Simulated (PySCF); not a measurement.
**N2: NMR shifts at several levels of theory**

Aim: compute the NMR shifts of N2 (`N#N`) at several levels, and see how far they spread and what each costs.

Programs: PySCF 2.14.0, with density-fitted response routines of our own. Each step states its level of theory. These are calculated values for one molecule in the gas phase, unless marked as measured. Atoms are numbered from 0 throughout.

**The experiment to reproduce.**

From G. L. Stoychev, PhD thesis, Univ. Bonn 2021 (Stoychev, Auer, Izsak, Neese, JCTC 2018, 14, 619), for the gas: 15N shielding of N0, N1 -61.6 ppm.

The runs below are set against these values where they give the same quantity.

### 1 Starting geometry

2 atoms, charge 0, multiplicity 1; geometry from: MMFF94s. The atoms were then displaced at random by about 0.03 Å, so the start is not that level's minimum.

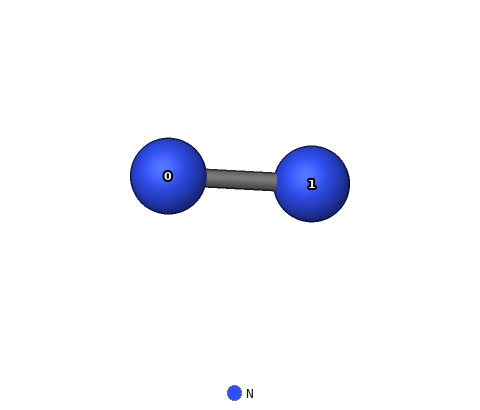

As it starts; nitrogen blue, atoms numbered.

### 2 Relaxing the molecule at PBE0-D3(BJ)/def2-SVP

What the job is given:

```
{"job": {"xc": "PBE0", "basis": "def2-SVP", "d3": "d3bj", "grid": 1, "shake": 0.03, "kind": "geom"}, "charge": 0, "multiplicity": 1}
N      0.791230    -0.076670     0.012540
N     -0.747030    -0.013580    -0.006470
```

Launch:

```bash
OMP_NUM_THREADS=1 python probes_run.py task.json out
```

The driver reads the jobs from task.json and runs them one after another.

Standard output:

```text
step   0  E = -109.07931194  max force = 0.337161
step   1  E = -109.21016753  max force = 0.343513
step   2  E = -109.31032786  max force = 0.144821
step   3  E = -109.31004906  max force = 0.122165
step   4  E = -109.31535427  max force = 0.019275
step   5  E = -109.31546482  max force = 0.003349
step   6  E = -109.31546797  max force = 0.000076
optimisation converged
```

It took 0.67 s on 1 thread of AMD EPYC 9R45, shared host.

Relaxation path: (the energy doesn't fall at every step)

| step | energy from step 0 (eV) | largest force component (eV/Å) |
| --- | --- | --- |
| 0 | 0.0000 | 17.3375 |
| 1 | -3.5608 | 17.6642 |
| 2 | -6.2863 | 7.4470 |
| 3 | -6.2787 | 6.2820 |
| 4 | -6.4230 | 0.9912 |
| 5 | -6.4260 | 0.1722 |
| 6 | -6.4261 | 0.0039 |

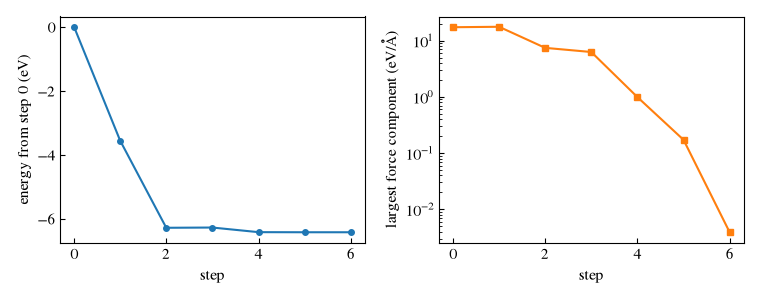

Energy and largest force along the relaxation.

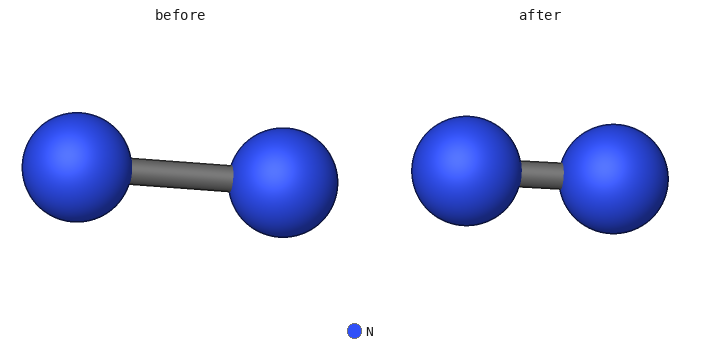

The geometry before (left) and after (right).

The bond:

| bond | before (Å) | after (Å) | change (Å) |
| --- | --- | --- | --- |
| N0–N1 | 1.540 | 1.098 | -0.442 |

The final coordinates are the input of the step that follows.

| at the end point | value |
| --- | --- |
| point group (found at 0.08 Å tolerance) | Dinfh |
| rotational constants (GHz, main isotopes) | 59.895, 59.895 |
| dipole moment (D) | 0.00 |

### 3 Nuclear shieldings: WP04/pcSseg-2

What the job is given:

```
{"job": {"kind": "nmr", "xc": "WP04", "basis": "pcSseg-2", "pop": false}, "charge": 0, "multiplicity": 1}
N      0.570841    -0.057384     0.006759
N     -0.526641    -0.032866    -0.000689
```

With the program's defaults for keys left out, this is: GIAO WP04/pcSseg-2 NMR shielding, non-relativistic, gas phase.

Standard output:

```text
coarse grid: 2128 points
cycle   1  E = -111.7977030403  dE =  1.403e-01  |g| = 1.264e-01  |ddm| = 1.118e+00
cycle   2  E = -111.7995686097  dE = -1.866e-03  |g| = 7.761e-02  |ddm| = 2.478e-01
cycle   3  E = -111.8007995011  dE = -1.231e-03  |g| = 6.680e-03  |ddm| = 9.737e-02
cycle   4  E = -111.8008084507  dE = -8.950e-06  |g| = 1.208e-03  |ddm| = 7.221e-03
final grid: 21984 points
cycle   5  E = -111.8091827842  dE = -1.053e-05  |g| = 1.727e-03  |ddm| = 8.315e-03
cycle   6  E = -111.8091831071  dE = -3.229e-07  |g| = 1.174e-03  |ddm| = 3.534e-03
cycle   7  E = -111.8091833912  dE = -2.842e-07  |g| = 6.007e-05  |ddm| = 1.440e-03
cycle   8  E = -111.8091833917  dE = -5.008e-10  |g| = 7.066e-06  |ddm| = 3.100e-05
converged SCF energy = -111.8091833917

GIAO shielding tensors (ppm)
atom      isotropic    diamagn.    paramagn.     s11        s22        s33       span
  0 N     -104.621     324.407    -429.028   -327.550   -327.548    341.235    668.786
  1 N     -104.621     324.407    -429.028   -327.550   -327.548    341.235    668.786
```

It took 0.35 s on 1 thread of AMD EPYC 9R45, shared host.

Shifts follow as δ = σ(reference) − σ, with reference shieldings (ppm) from runs at the same level and on the same kind of geometry: 15N NH3 244.7. The references are single molecules in the gas phase, so shifts against H2O, NH3, PH3, H3PO4 or CFCl3 are not on the usual liquid scales and can be off by tens of ppm. Atoms listed in one row are averaged.

| atoms | environment | σ (ppm) | δ (ppm) | measured |
| --- | --- | --- | --- | --- |
| N0, N1 | nitrogen bonded to N | -104.6 | 349.3 | -61.6 (σ) |

Sources of the measured values: gas; G. L. Stoychev, PhD thesis, Univ. Bonn 2021 (Stoychev, Auer, Izsak, Neese, JCTC 2018, 14, 619). (σ) marks an absolute shielding.

### 4 Nuclear shieldings: B97-2/pcSseg-2

What the job is given:

```
{"job": {"kind": "nmr", "xc": "B97-2", "basis": "pcSseg-2", "pop": false}, "charge": 0, "multiplicity": 1}
N      0.570841    -0.057384     0.006759
N     -0.526641    -0.032866    -0.000689
```

Level: GIAO B97-2/pcSseg-2 NMR shielding, non-relativistic, gas phase.

Standard output:

```text
coarse grid: 2128 points
cycle   1  E = -109.5249683385  dE =  1.310e-01  |g| = 8.401e-02  |ddm| = 1.180e+00
cycle   2  E = -109.5260203590  dE = -1.052e-03  |g| = 3.274e-02  |ddm| = 9.125e-02
cycle   3  E = -109.5262169954  dE = -1.966e-04  |g| = 9.564e-03  |ddm| = 3.898e-02
cycle   4  E = -109.5262348372  dE = -1.784e-05  |g| = 4.537e-04  |ddm| = 8.058e-03
cycle   5  E = -109.5262348688  dE = -3.151e-08  |g| = 9.309e-05  |ddm| = 5.947e-04
final grid: 21984 points
cycle   6  E = -109.5288427273  dE = -1.149e-05  |g| = 7.338e-04  |ddm| = 3.223e-02
cycle   7  E = -109.5288427866  dE = -5.929e-08  |g| = 2.210e-04  |ddm| = 8.661e-04
cycle   8  E = -109.5288427951  dE = -8.463e-09  |g| = 5.359e-05  |ddm| = 2.731e-04
cycle   9  E = -109.5288427957  dE = -5.771e-10  |g| = 1.133e-05  |ddm| = 6.672e-05
converged SCF energy = -109.5288427957

GIAO shielding tensors (ppm)
atom      isotropic    diamagn.    paramagn.     s11        s22        s33       span
  0 N      -88.566     325.352    -413.918   -302.729   -302.729    339.759    642.489
  1 N      -88.566     325.352    -413.918   -302.729   -302.729    339.759    642.489
```

Run time: 0.33 s. Hardware: 1 thread of AMD EPYC 9R45, shared host.

This run: δ N0 348.2 ppm (means over like atoms).

### 5 Nuclear shieldings: BHandHLYP/pcSseg-2

What the job is given:

```
{"job": {"kind": "nmr", "xc": "BHandHLYP", "basis": "pcSseg-2", "pop": false}, "charge": 0, "multiplicity": 1}
N      0.570841    -0.057384     0.006759
N     -0.526641    -0.032866    -0.000689
```

Level: GIAO BHandHLYP/pcSseg-2 NMR shielding, non-relativistic, gas phase.

Standard output:

```text
coarse grid: 2128 points
cycle   1  E = -109.4979845938  dE =  1.003e-01  |g| = 1.572e-01  |ddm| = 1.207e+00
cycle   2  E = -109.5028182949  dE = -4.834e-03  |g| = 7.586e-02  |ddm| = 1.424e-01
cycle   3  E = -109.5039051586  dE = -1.087e-03  |g| = 6.394e-03  |ddm| = 8.379e-02
cycle   4  E = -109.5039170592  dE = -1.190e-05  |g| = 8.322e-04  |ddm| = 6.019e-03
cycle   5  E = -109.5039171605  dE = -1.013e-07  |g| = 1.253e-04  |ddm| = 9.735e-04
final grid: 21984 points
cycle   6  E = -109.5086369035  dE = -1.912e-06  |g| = 5.867e-04  |ddm| = 2.731e-03
cycle   7  E = -109.5086369523  dE = -4.878e-08  |g| = 2.840e-04  |ddm| = 9.506e-04
cycle   8  E = -109.5086369682  dE = -1.586e-08  |g| = 1.590e-05  |ddm| = 3.006e-04
cycle   9  E = -109.5086369682  dE = -4.221e-11  |g| = 2.074e-06  |ddm| = 1.215e-05
converged SCF energy = -109.5086369682

GIAO shielding tensors (ppm)
atom      isotropic    diamagn.    paramagn.     s11        s22        s33       span
  0 N     -102.760     324.832    -427.592   -323.848   -323.847    339.414    663.263
  1 N     -102.760     324.832    -427.592   -323.848   -323.847    339.414    663.263
```

It took 0.32 s on 1 thread of AMD EPYC 9R45, shared host.

Key values: δ N0 362.5 ppm (means over like atoms).

### 6 NMR shieldings: CAM-B3LYP/pcSseg-2

What the job is given:

```
{"job": {"kind": "nmr", "xc": "CAM-B3LYP", "basis": "pcSseg-2", "pop": false}, "charge": 0, "multiplicity": 1}
N      0.570841    -0.057384     0.006759
N     -0.526641    -0.032866    -0.000689
```

Method: GIAO CAM-B3LYP/pcSseg-2 NMR shielding, non-relativistic, gas phase.

Standard output:

```text
coarse grid: 2128 points
cycle   1  E = -109.5174799269  dE =  7.726e-02  |g| = 1.301e-01  |ddm| = 1.160e+00
cycle   2  E = -109.5207189699  dE = -3.239e-03  |g| = 6.583e-02  |ddm| = 1.292e-01
cycle   3  E = -109.5214574919  dE = -7.385e-04  |g| = 5.296e-03  |ddm| = 6.751e-02
cycle   4  E = -109.5214643057  dE = -6.814e-06  |g| = 1.105e-03  |ddm| = 4.900e-03
final grid: 21984 points
cycle   5  E = -109.5283657318  dE = -3.708e-06  |g| = 1.210e-03  |ddm| = 5.211e-03
cycle   6  E = -109.5283659343  dE = -2.025e-07  |g| = 6.480e-04  |ddm| = 1.925e-03
cycle   7  E = -109.5283660149  dE = -8.060e-08  |g| = 2.477e-05  |ddm| = 7.265e-04
cycle   8  E = -109.5283660150  dE = -9.052e-11  |g| = 4.249e-06  |ddm| = 1.817e-05
converged SCF energy = -109.5283660150

GIAO shielding tensors (ppm)
atom      isotropic    diamagn.    paramagn.     s11        s22        s33       span
  0 N      -95.113     324.074    -419.187   -312.489   -312.488    339.639    652.128
  1 N      -95.113     324.074    -419.187   -312.489   -312.488    339.639    652.128
```

Wall time 0.42 s (1 thread of AMD EPYC 9R45, shared host).

Key values: δ N0 356.9 ppm (means over like atoms).

### 7 Nuclear shieldings: wB97X-D/pcSseg-2

What the job is given:

```
{"job": {"kind": "nmr", "xc": "wB97X-D", "basis": "pcSseg-2", "pop": false}, "charge": 0, "multiplicity": 1}
N      0.570841    -0.057384     0.006759
N     -0.526641    -0.032866    -0.000689
```

With the program's defaults for keys left out, this is: GIAO wB97X-D/pcSseg-2 NMR shielding, non-relativistic, gas phase.

Standard output:

```text
coarse grid: 2128 points
cycle   1  E = -109.5209117990  dE =  6.095e-02  |g| = 1.301e-01  |ddm| = 1.162e+00
cycle   2  E = -109.5242485064  dE = -3.337e-03  |g| = 5.424e-02  |ddm| = 1.202e-01
cycle   3  E = -109.5246917388  dE = -4.432e-04  |g| = 5.126e-03  |ddm| = 5.249e-02
cycle   4  E = -109.5246991789  dE = -7.440e-06  |g| = 9.014e-04  |ddm| = 6.960e-03
final grid: 21984 points
cycle   5  E = -109.5308355358  dE = -3.506e-05  |g| = 2.203e-03  |ddm| = 1.798e-02
cycle   6  E = -109.5308364924  dE = -9.566e-07  |g| = 9.985e-04  |ddm| = 2.231e-03
cycle   7  E = -109.5308366628  dE = -1.704e-07  |g| = 7.863e-05  |ddm| = 1.375e-03
cycle   8  E = -109.5308366656  dE = -2.816e-09  |g| = 1.358e-05  |ddm| = 3.236e-04
cycle   9  E = -109.5308366656  dE = -5.042e-11  |g| = 1.795e-06  |ddm| = 3.700e-05
converged SCF energy = -109.5308366656

GIAO shielding tensors (ppm)
atom      isotropic    diamagn.    paramagn.     s11        s22        s33       span
  0 N      -95.104     325.236    -420.339   -312.513   -312.511    339.713    652.225
  1 N      -95.104     325.236    -420.339   -312.513   -312.511    339.713    652.225
```

Run time: 0.42 s. Hardware: 1 thread of AMD EPYC 9R45, shared host.

In short: δ N0 355.2 ppm (means over like atoms).

### 8 NMR shieldings: LC-wPBE/pcSseg-2

What the job is given:

```
{"job": {"kind": "nmr", "xc": "LC-wPBE", "basis": "pcSseg-2", "pop": false}, "charge": 0, "multiplicity": 1}
N      0.570841    -0.057384     0.006759
N     -0.526641    -0.032866    -0.000689
```

With the program's defaults for keys left out, this is: GIAO LC-wPBE/pcSseg-2 NMR shielding, non-relativistic, gas phase.

Standard output:

```text
coarse grid: 2128 points
cycle   1  E = -109.4844297058  dE =  2.859e-02  |g| = 1.690e-01  |ddm| = 1.131e+00
cycle   2  E = -109.4904563322  dE = -6.027e-03  |g| = 7.032e-02  |ddm| = 1.297e-01
cycle   3  E = -109.4911532819  dE = -6.969e-04  |g| = 6.499e-03  |ddm| = 6.637e-02
cycle   4  E = -109.4911687249  dE = -1.544e-05  |g| = 1.202e-03  |ddm| = 1.109e-02
cycle   5  E = -109.4911693449  dE = -6.200e-07  |g| = 2.899e-04  |ddm| = 3.181e-03
final grid: 21984 points
cycle   6  E = -109.4961189723  dE = -2.313e-05  |g| = 1.881e-03  |ddm| = 1.969e-02
cycle   7  E = -109.4961195162  dE = -5.439e-07  |g| = 7.343e-04  |ddm| = 2.644e-03
cycle   8  E = -109.4961196054  dE = -8.921e-08  |g| = 6.460e-05  |ddm| = 8.781e-04
cycle   9  E = -109.4961196071  dE = -1.671e-09  |g| = 7.920e-06  |ddm| = 1.289e-04
cycle  10  E = -109.4961196071  dE = -2.919e-11  |g| = 1.229e-06  |ddm| = 1.495e-05
converged SCF energy = -109.4961196071

GIAO shielding tensors (ppm)
atom      isotropic    diamagn.    paramagn.     s11        s22        s33       span
  0 N      -92.662     325.094    -417.756   -308.856   -308.856    339.727    648.583
  1 N      -92.662     325.094    -417.756   -308.856   -308.856    339.727    648.583
```

Wall time 0.62 s (1 thread of AMD EPYC 9R45, shared host).

This run: δ N0 356.7 ppm (means over like atoms).

[end of part 1 of 2]
